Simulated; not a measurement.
# LiH2+ (triplet): one geometry, many settings at scale of all distances = 1.731

What do other methods and options give for LiH2+ (triplet) at this geometry, and how long do they take?

The runs use an electronic-structure code, Gaussian basis; the settings change from run to run.

22 further runs of the same task are left out: 20 that didn't finish, 2 set aside as unsound or not needed. Runs told in other sessions of the task aren't counted.

### 1 What is computed

The geometry derives from a PBE0/def2-TZVP stationary point (not a proven minimum). All distances are scaled together.

3 atoms, charge 1, spin multiplicity 3.

Atoms are counted from 1 here; the program's logs count them from 0.

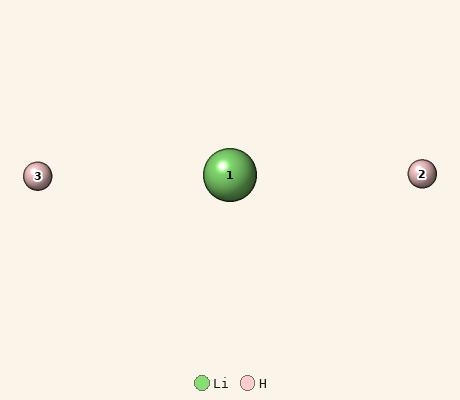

The geometry (lithium green, hydrogen pink); atoms are numbered from 1 in the order of the file.

### 2 CCSDT(Q)/B on UHF/def2-mTZVP

Input file in.yaml:

```yaml
crystal:
  periodic: [false, false, false]
  atoms:
    - {symbol: Li, position_ang: [0.000000, 0.000000, 0.000000]}
    - {symbol: H, position_ang: [0.000000, 0.000000, -3.933942]}
    - {symbol: H, position_ang: [0.000000, 0.000000, 3.933942]}
basis:
  gaussian: {orbitals: def2-mTZVP}
total_charge: 1
magnetization: {spin_polarized: true, initial_magnetization: 2}
hamiltonian: {pseudopotentials: {relativity: scalar}}
correlation: {method: ccsdt_q_b, electrons: outside_noble_gas}
output: {forces: true}
```

Launch:

```bash
dft run in.yaml --threads 1 --pin off --events-out ev --progress --plain --max-ram 2393MiB
```

Output:

```text
Functional definition: HF
  name "HF"
  cite "Fock, Z. Phys. 61, 126 (1930) doi:10.1007/BF01340294"
  parent pbe
  exchange = exact_x
  correlation = 0
227 factors; integrals over basis functions are off by at most 2.4e-7 eV
mean field evaluation 1: about -224.0379 eV, gradient 2.3e0 eV
mean field evaluation 2: about -224.0379 eV, gradient 2.3e0 eV
mean field evaluation 4: about -224.1392 eV, gradient 5.3e-2 eV
mean field evaluation 8: about -224.1393 eV, gradient 2.5e-6 eV
mean field -224.13925299 eV, -8.2369656204 hartree, gradient 2.5e-6 eV, S^2 2.000000; 0 other end points of the search recorded, 0 dependent functions left out
1 core orbitals not correlated: weight in the atoms' cores, before any rotation towards them, 1.000 or more for the frozen orbitals, at most 0.000 for the correlated occupied ones
reference -224.13925299 eV, -8.2369656204 hartree; 2, 0 occupied and 11, 13 virtual orbitals, 227 factors
second order -0.00000090 eV of doubles, -0.00000000 eV of singles
cycle   1  -0.00000112 eV  change   -2.3e-7 eV  update   4.6e-5
cycle   2  -0.00000120 eV  change   -7.8e-8 eV  update   1.2e-5
cycle   3  -0.00000120 eV  change  -1.7e-10 eV  update   6.1e-7
cycle   4  -0.00000120 eV  change   1.1e-11 eV  update   5.9e-8
perturbative correction 0.00000000 eV, 0.0000000000 hartree
the calculation of the forces begins
mean field evaluation 16: about -224.1393 eV, gradient 2.5e-6 eV
Total energy: -224.13925419 eV, -8.2369656645 hartree
Relativity: scalar
Atom 0 at     0.000000     0.000000     0.000000 Å, force     0.000000    -0.000000    -0.000000 eV/Å
Atom 1 at     0.000000     0.000000    -3.933942 Å, force    -0.000000    -0.000000     0.008356 eV/Å
Atom 2 at     0.000000     0.000000     3.933942 Å, force     0.000000     0.000000    -0.008356 eV/Å
Dipole moment:     0.000000     0.000000    -0.000000 e Å
```

Run time: 0.78 s. Hardware: 1 thread of Arm Neoverse V2, shared host.

From the report: ⟨S²⟩ of the determinant 2.000 (pure triplet: 2.00); correlation 0.0000 eV; T1 0.000; largest double amplitude 0.00.

### 3 HF (UHF)/STO-3G

Input file in.yaml:

```yaml
crystal:
  periodic: [false, false, false]
  atoms:
    - {symbol: Li, position_ang: [0.000000, 0.000000, 0.000000]}
    - {symbol: H, position_ang: [0.000000, 0.000000, -3.933942]}
    - {symbol: H, position_ang: [0.000000, 0.000000, 3.933942]}
basis:
  gaussian: {orbitals: STO-3G}
total_charge: 1
magnetization: {spin_polarized: true, initial_magnetization: 2}
hamiltonian: {xc: hf}
accuracy: high
output: {forces: true, orbitals: {seedname: orbitals}}
```

Same command.

Output:

```text
Functional definition: HF
  name "HF"
  cite "Fock, Z. Phys. 61, 126 (1930) doi:10.1007/BF01340294"
  parent pbe
  exchange = exact_x
  correlation = 0
91 factors; integrals over basis functions are off by at most 5.6e-8 eV
mean field evaluation 1: about -219.6127 eV, gradient 6.5e-1 eV
mean field evaluation 2: about -219.6130 eV, gradient 6.6e-1 eV
mean field evaluation 4: about -219.6214 eV, gradient 4.3e-4 eV
mean field evaluation 8: about -219.6214 eV, gradient 6.0e-9 eV
mean field -219.62143635 eV, -8.0709389211 hartree, gradient 5.6e-9 eV, S^2 2.000000; 0 other end points of the search recorded, 0 dependent functions left out
the calculation of the forces begins
reference -219.62143635 eV, -8.0709389211 hartree; 3, 1 occupied and 4, 6 virtual orbitals, 91 factors
Total energy: -219.62143635 eV, -8.0709389211 hartree
Atom 0 at     0.000000     0.000000     0.000000 Å, force     0.000000     0.000000     0.000000 eV/Å
Atom 1 at     0.000000     0.000000    -3.933942 Å, force    -0.000000    -0.000000     0.066488 eV/Å
Atom 2 at     0.000000     0.000000     3.933942 Å, force     0.000000    -0.000000    -0.066488 eV/Å
Dipole moment:    -0.000000     0.000000     0.000000 e Å
```

Run time: 0.06 s. Hardware: 1 thread of Arm Neoverse V2, shared host.

From the report: ⟨S²⟩ of the determinant 2.000 (pure triplet: 2.00).

### 4 CCSDT(Q) on UHF/6-31++G**

Edit in.yaml of step 3 so:

```diff
@@ -7,7 +7,7 @@
 basis:
-  gaussian: {orbitals: STO-3G}
+  gaussian: {orbitals: "6-31++G**"}
 total_charge: 1
 magnetization: {spin_polarized: true, initial_magnetization: 2}
-hamiltonian: {xc: hf}
+correlation: {method: ccsdt_q, electrons: outside_noble_gas}
 accuracy: high
-output: {forces: true, orbitals: {seedname: orbitals}}
+scf: {lower_state_search: light}
```

Same command.

Output, shortened:

```text
Functional definition: HF
  name "HF"
  cite "Fock, Z. Phys. 61, 126 (1930) doi:10.1007/BF01340294"
  parent pbe
[...]
528 factors; integrals over basis functions are off by at most 2.7e-9 eV
[...]
mean field -224.05386467 eV, -8.2338276576 hartree, gradient 5.3e-8 eV, S^2 2.000000; 0 other end points of the search recorded, 0 dependent functions left out
1 core orbitals not correlated: weight in the atoms' cores, before any rotation towards them, 1.000 or more for the frozen orbitals, at most 0.000 for the correlated occupied ones
reference -224.05386467 eV, -8.2338276576 hartree; 2, 0 occupied and 28, 30 virtual orbitals, 528 factors
second order -0.00000351 eV of doubles, -0.00000000 eV of singles
cycle   1  -0.00000447 eV  change   -9.7e-7 eV  update   9.1e-5
[...]
cycle   8  -0.00000488 eV  change   4.2e-14 eV  update  1.8e-11
perturbative correction 0.00000000 eV, 0.0000000000 hartree
Total energy: -224.05386956 eV, -8.2338278371 hartree
```

It took 0.66 s on 1 thread of Arm Neoverse V2, shared host.

From the report: ⟨S²⟩ of the determinant 2.000 (pure triplet: 2.00); correlation 0.0000 eV; T1 0.000; largest double amplitude 0.00.

### 5 CASSCF(2,4)/def2-mTZVP

Input file in.yaml:

```yaml
crystal:
  periodic: [false, false, false]
  atoms:
    - {symbol: Li, position_ang: [0.000000, 0.000000, 0.000000]}
    - {symbol: H, position_ang: [0.000000, 0.000000, -3.933942]}
    - {symbol: H, position_ang: [0.000000, 0.000000, 3.933942]}
basis:
  gaussian: {orbitals: def2-mTZVP, point_charges: [{charge: 1.00, position_ang: [3.141, -0.697, 0.253]}]}
total_charge: 1
magnetization: {spin_polarized: false, initial_magnetization: 2}
correlation: {active_space: {window: {electrons: 2, orbitals: 4}, states: [{multiplicity: 3, weights: [1, 1, 0.5, 1]}]}}
```

The command is unchanged.

Output:

```text
Functional definition: HF
  name "HF"
  cite "Fock, Z. Phys. 61, 126 (1930) doi:10.1007/BF01340294"
  parent pbe
  exchange = exact_x
  correlation = 0
227 factors; integrals over basis functions are off by at most 2.4e-7 eV
mean field evaluation 1: about -219.1690 eV, gradient 4.9e0 eV
mean field evaluation 2: about -219.1691 eV, gradient 4.9e0 eV
mean field evaluation 4: about -219.3331 eV, gradient 2.9e0 eV
mean field evaluation 8: about -219.6675 eV, gradient 2.4e-1 eV
mean field -219.66970578 eV, -8.0727127899 hartree, gradient 1.1e-6 eV, S^2 2.000000; 0 other end points of the search recorded, 0 dependent functions left out
reference -219.66970578 eV, -8.0727127899 hartree; 3, 1 occupied and 11, 13 virtual orbitals, 227 factors
state -219.66816901 eV, -8.0726563148 hartree
state -213.54918334 eV, -7.8477877391 hartree
state -213.33412215 eV, -7.8398843858 hartree
state -210.02984783 eV, -7.7184545445 hartree
Total energy: -214.26121750 eV, -7.8739545118 hartree
```

Wall time 0.09 s (1 thread of Arm Neoverse V2, shared host).

From the report: 16 determinants; active occupations (of the averaged states) 0.86, 0.43, 0.43, 0.29.

### 6 MP2 on ROHF/6-31G

Input file in.yaml:

```yaml
crystal:
  periodic: [false, false, false]
  atoms:
    - {symbol: Li, position_ang: [0.000000, 0.000000, 0.000000]}
    - {symbol: H, position_ang: [0.000000, 0.000000, -3.933942]}
    - {symbol: H, position_ang: [0.000000, 0.000000, 3.933942]}
basis:
  gaussian: {orbitals: 6-31G}
total_charge: 1
magnetization: {spin_polarized: false, initial_magnetization: 2}
correlation: {method: mp2, electrons: all}
scf: {lower_state_search: full}
output: {forces: true}
```

The command is unchanged.

Output, shortened:

```text
Functional definition: HF
  name "HF"
  cite "Fock, Z. Phys. 61, 126 (1930) doi:10.1007/BF01340294"
  parent pbe
[...]
192 factors; integrals over basis functions are off by at most 1.8e-4 eV
[...]
mean field -224.03945112 eV, -8.2332979693 hartree, gradient 9.7e-7 eV, S^2 2.000000; 1 other end points of the search recorded, 0 dependent functions left out
reference -224.03945112 eV, -8.2332979693 hartree; 3, 1 occupied and 10, 12 virtual orbitals, 192 factors
second order -0.00496975 eV of doubles, -0.00000000 eV of singles
[...]
Total energy: -224.04442088 eV, -8.2334806044 hartree
Atom 0 at     0.000000     0.000000     0.000000 Å, force     0.000000     0.000000    -0.000000 eV/Å
Atom 1 at     0.000000     0.000000    -3.933942 Å, force    -0.000000     0.000000     0.017705 eV/Å
Atom 2 at     0.000000     0.000000     3.933942 Å, force     0.000000    -0.000000    -0.017705 eV/Å
Dipole moment:     0.000000     0.000000     0.000000 e Å
```

It took 0.09 s on 1 thread of Arm Neoverse V2, shared host.

### 7 CCSD on ROHF/def2-TZVP

Edit in.yaml of step 6 so:

```diff
@@ -7,7 +7,5 @@
 basis:
-  gaussian: {orbitals: 6-31G}
+  gaussian: {orbitals: def2-TZVP}
 total_charge: 1
 magnetization: {spin_polarized: false, initial_magnetization: 2}
-correlation: {method: mp2, electrons: all}
-scf: {lower_state_search: full}
-output: {forces: true}
+correlation: {method: ccsd, electrons: all}
```

Launched as before.

Output:

```text
Functional definition: HF
  name "HF"
  cite "Fock, Z. Phys. 61, 126 (1930) doi:10.1007/BF01340294"
  parent pbe
  exchange = exact_x
  correlation = 0
248 factors; integrals over basis functions are off by at most 3.6e-4 eV
mean field evaluation 1: about -223.7176 eV, gradient 4.8e0 eV
mean field evaluation 2: about -223.7176 eV, gradient 4.8e0 eV
mean field evaluation 4: about -224.0762 eV, gradient 1.4e0 eV
mean field evaluation 8: about -224.1302 eV, gradient 6.8e-4 eV
mean field evaluation 16: about -224.1294 eV, gradient 1.9e-1 eV
mean field -224.13020456 eV, -8.2366330967 hartree, gradient 9.2e-7 eV, S^2 2.000000; 0 other end points of the search recorded, 0 dependent functions left out
reference -224.13020456 eV, -8.2366330967 hartree; 3, 1 occupied and 23, 25 virtual orbitals, 248 factors
second order -0.81468423 eV of doubles, -0.00000000 eV of singles
cycle   1  -0.91482952 eV  change   -1.0e-1 eV  update   6.4e-3
cycle   2  -0.93083936 eV  change   -1.6e-2 eV  update   1.1e-3
cycle   3  -0.93069024 eV  change    1.5e-4 eV  update   9.3e-5
cycle   4  -0.93069367 eV  change   -3.4e-6 eV  update   4.2e-6
Total energy: -225.06089823 eV, -8.2708354583 hartree
```

Run time: 0.18 s. Hardware: 1 thread of Arm Neoverse V2, shared host.

From the report: correlation -0.9307 eV; T1 0.000; largest double amplitude 0.03.

### 8 MP2 on ROHF/x2c-TZVPPall

Edit in.yaml of step 7 so:

```diff
@@ -7,5 +7,6 @@
 basis:
-  gaussian: {orbitals: def2-TZVP}
+  gaussian: {orbitals: x2c-TZVPPall}
 total_charge: 1
 magnetization: {spin_polarized: false, initial_magnetization: 2}
-correlation: {method: ccsd, electrons: all}
+correlation: {method: mp2, electrons: valence}
+output: {forces: true}
```

Same command.

Output, shortened:

```text
Functional definition: HF
  name "HF"
  cite "Fock, Z. Phys. 61, 126 (1930) doi:10.1007/BF01340294"
  parent pbe
[...]
280 factors; integrals over basis functions are off by at most 8.9e-4 eV
[...]
mean field -224.16182790 eV, -8.2377952331 hartree, gradient 2.4e-6 eV, S^2 2.000000; 0 other end points of the search recorded, 0 dependent functions left out
[...]
reference -224.16182790 eV, -8.2377952331 hartree; 3, 1 occupied and 44, 46 virtual orbitals, 280 factors
second order -0.81711302 eV of doubles, -0.00000000 eV of singles
[...]
Total energy: -224.97894093 eV, -8.2678235828 hartree
Relativity: scalar
Atom 0 at     0.000000     0.000000     0.000000 Å, force     0.000000    -0.000000     0.000000 eV/Å
Atom 1 at     0.000000     0.000000    -3.933942 Å, force    -0.000000     0.000000     0.021712 eV/Å
Atom 2 at     0.000000     0.000000     3.933942 Å, force    -0.000000     0.000000    -0.021712 eV/Å
Dipole moment:    -0.000000    -0.000000     0.000000 e Å
```

Run time: 0.15 s. Hardware: 1 thread of Arm Neoverse V2, shared host.

### 9 CCSDT on ROHF/cc-pVTZ-DK

Edit in.yaml of step 8 so:

```diff
@@ -7,6 +7,6 @@
 basis:
-  gaussian: {orbitals: x2c-TZVPPall}
+  gaussian: {orbitals: cc-pVTZ-DK}
 total_charge: 1
 magnetization: {spin_polarized: false, initial_magnetization: 2}
-correlation: {method: mp2, electrons: valence}
-output: {forces: true}
+correlation: {method: ccsdt, electrons: outside_noble_gas}
+scf: {omitted_lower_state_checks: [cluster_reference]}
```

Same command.

Output, shortened:

```text
Functional definition: HF
  name "HF"
  cite "Fock, Z. Phys. 61, 126 (1930) doi:10.1007/BF01340294"
  parent pbe
[...]
579 factors; integrals over basis functions are off by at most 1.2e-7 eV
[...]
mean field -224.16698321 eV, -8.2379846872 hartree, gradient 1.6e-6 eV, S^2 2.000000; 0 other end points of the search recorded, 0 dependent functions left out
1 core orbitals not correlated: weight in the atoms' cores, before any rotation towards them, 1.000 or more for the frozen orbitals, at most 0.000 for the correlated occupied ones
reference -224.16698321 eV, -8.2379846872 hartree; 2, 0 occupied and 55, 57 virtual orbitals, 579 factors
second order -0.00001059 eV of doubles, -0.00000000 eV of singles
cycle   1  -0.00001459 eV  change   -4.0e-6 eV  update   1.9e-4
[...]
cycle   5  -0.00001711 eV  change   1.4e-10 eV  update   3.7e-8
Total energy: -224.16700032 eV, -8.2379853159 hartree
Relativity: scalar
Checks for a lower state left out: cluster_reference
```

Wall time 0.93 s (1 thread of Arm Neoverse V2, shared host).

From the report: correlation 0.0000 eV; T1 0.000; largest double amplitude 0.00.

### 10 CCSDT(Q)/B on ROHF/6-31G

Input file in.yaml:

```yaml
crystal:
  periodic: [false, false, false]
  atoms:
    - {symbol: Li, position_ang: [0.000000, 0.000000, 0.000000]}
    - {symbol: H, position_ang: [0.000000, 0.000000, -3.933942]}
    - {symbol: H, position_ang: [0.000000, 0.000000, 3.933942]}
basis:
  gaussian: {orbitals: 6-31G}
total_charge: 1
magnetization: {spin_polarized: false, initial_magnetization: 2}
correlation: {method: ccsdt_q_b, electrons: outside_noble_gas}
accuracy: high
output: {forces: true}
```

The command is unchanged.

Output, shortened:

```text
Functional definition: HF
  name "HF"
  cite "Fock, Z. Phys. 61, 126 (1930) doi:10.1007/BF01340294"
  parent pbe
[...]
276 factors; integrals over basis functions are off by at most 3.3e-9 eV
[...]
mean field -224.03945119 eV, -8.2332979717 hartree, gradient 5.6e-9 eV, S^2 2.000000; 0 other end points of the search recorded, 0 dependent functions left out
1 core orbitals not correlated: weight in the atoms' cores, before any rotation towards them, 1.000 or more for the frozen orbitals, at most 0.000 for the correlated occupied ones
reference -224.03945119 eV, -8.2332979717 hartree; 2, 0 occupied and 10, 12 virtual orbitals, 276 factors
second order -0.00000121 eV of doubles, -0.00000000 eV of singles
cycle   1  -0.00000158 eV  change   -3.7e-7 eV  update   6.6e-5
[...]
cycle   8  -0.00000176 eV  change  -5.7e-15 eV  update  4.5e-12
perturbative correction 0.00000000 eV, 0.0000000000 hartree
[...]
Total energy: -224.03945294 eV, -8.2332980362 hartree
Atom 0 at     0.000000     0.000000     0.000000 Å, force     0.000000     0.000000    -0.000000 eV/Å
Atom 1 at     0.000000     0.000000    -3.933942 Å, force    -0.000000     0.000000     0.017716 eV/Å
Atom 2 at     0.000000     0.000000     3.933942 Å, force     0.000000    -0.000000    -0.017716 eV/Å
Dipole moment:     0.000000     0.000000     0.000000 e Å
```

It took 0.81 s on 1 thread of Arm Neoverse V2, shared host.

From the report: correlation 0.0000 eV; T1 0.000; largest double amplitude 0.00.

### 11 All runs side by side

```csv
level,correlated,functions,energy (eV),time
CCSDT(Q)/B on UHF/def2-mTZVP (relativity set),outside noble gas,14,-224.1393,0.78 s
HF (UHF)/STO-3G,,7,-219.6214,0.06 s
CCSDT(Q) on UHF/6-31++G**,outside noble gas,31,-224.0539,0.66 s
"CASSCF(2,4)/def2-mTZVP (mean of several states, beside a point charge)",,14,-214.2612,0.09 s
MP2 on ROHF/6-31G,all,13,-224.0444,0.09 s
CCSD on ROHF/def2-TZVP,all,26,-225.0609,0.18 s
MP2 on ROHF/x2c-TZVPPall,valence,47,-224.9789,0.15 s
CCSDT on ROHF/cc-pVTZ-DK,outside noble gas,58,-224.1670,0.93 s
CCSDT(Q)/B on ROHF/6-31G,outside noble gas,13,-224.0395,0.81 s
```

### 12 What came out

| quantity | value |
| --- | --- |
| runs | 9 |
| quickest | HF (UHF)/STO-3G, 0.06 s |
| slowest | CCSDT on ROHF/cc-pVTZ-DK, 0.93 s |

**Reading.** Total energies in different bases, with other cores or another treatment of relativity can't be set against each other. CCSDT on ROHF/cc-pVTZ-DK took 16 times as long as HF (UHF)/STO-3G; the jobs differ in more than the method.
